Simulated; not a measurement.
Run report: BH3Se, single-point calculation

- system: BH3Se
- method: RHF-MP2, frozen core/def2-QZVPP

The geometry comes from this level: PBE0-D4/def2-TZVP.

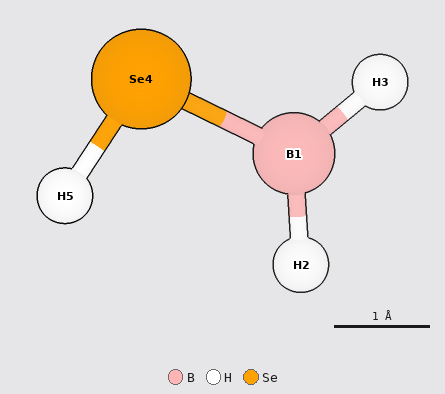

*The structure (ball-and-stick view, seen at a tilt; atoms are numbered from 1 in the order of the input).*

**Input file**
```yaml
crystal:
  periodic: [false, false, false]
  atoms:
    - {symbol: B, position_ang: [-0.070735, -0.979624, -0.894857]}
    - {symbol: H, position_ang: [-1.136895, -0.822738, -1.397167]}
    - {symbol: H, position_ang: [0.321405, -2.036969, -0.511889]}
    - {symbol: Se, position_ang: [1.123569, 0.476852, -0.656118]}
    - {symbol: H, position_ang: [0.273284, 1.525988, -1.236944]}
basis:
  gaussian: {orbitals: "def2-QZVPP.json"}
correlation: {method: mp2}
```

Hardware: 4 threads of Arm Neoverse V2, 23 GiB of memory available, shared host.

Launched with:
```bash
dft run in.yaml --threads 4 --pin off --events-out ev --progress --plain --max-ram 9574MiB
```

**What the program printed**
```
Functional definition: HF
  name "HF"
  cite "Fock, Z. Phys. 61, 126 (1930) doi:10.1007/BF01340294"
  parent pbe
  exchange = exact_x
  correlation = 0
1460 factors; integrals over basis functions are off by at most 8.7e-4 eV
mean field evaluation 1: about -66023.1030 eV, gradient 1.3e1 eV
mean field evaluation 2: about -66023.1531 eV, gradient 1.3e1 eV
mean field evaluation 4: about -66024.0034 eV, gradient 2.2e0 eV
mean field evaluation 8: about -66024.0194 eV, gradient 1.5e-1 eV
mean field -66024.01965305 eV, -2426.3379695616 hartree, gradient 2.1e-6 eV, S^2 0.000000; 0 other end points of the search recorded, 0 dependent functions left out
10 core orbitals not correlated: weight in the atoms' cores, before any rotation towards them, 1.000 or more for the frozen orbitals, at most 0.000 for the correlated occupied ones
reference -66024.01965305 eV, -2426.3379695616 hartree; 11, 11 occupied and 215, 215 virtual orbitals, 1460 factors
second order -18.87070243 eV of doubles, -0.00000000 eV of singles
Total energy: -66042.89035548 eV, -2427.0314550850 hartree
```

**Results in brief**

- outcome: converged
- total energy: −66042.8904 eV
- mean-field energy: −66024.0197 eV
- SCF solution under orbital rotations: stable
- wall time: 2.6 s (CPU time 9.6 s)
- peak memory: 0.6 GiB
